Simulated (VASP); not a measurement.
# The band structure of Ga₃Ir

Ga₃Ir, tetragonal, space group P4₂/mnm (No. 136); a = 6.506 Å and c = 6.574 Å. The bands below were taken from an r²SCAN calculation by VASP (4 × 4 × 4 k-points). Dots are the computed points. Zero is the top of the valence band.

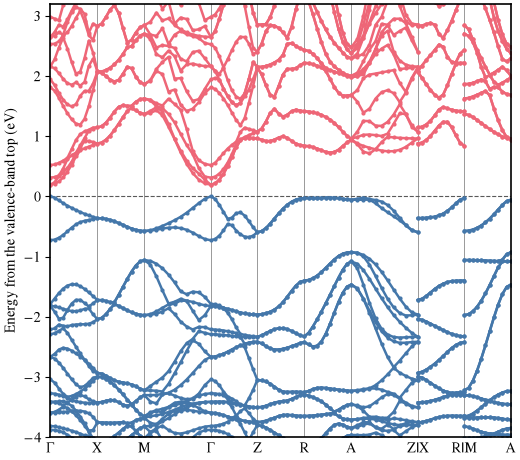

**Where on the path does the valence band peak?** At Γ.

**Where is the bottom of the conduction band?** At Γ.

**Is the gap on this path direct, and how large is it?** Direct, 0.19 eV.

Spin–orbit coupling is left out; with Ir in the crystal it would split and shift some of these bands, gaps included.

The run (VASP, SCF and bands, r2SCAN+rVV10, Ga3Ir, 16 atoms, k-mesh 4×4×4, cutoff 400 eV) took 13 min on 8 MPI ranks of Intel Xeon Platinum 8488C (Sapphire Rapids), shared host.
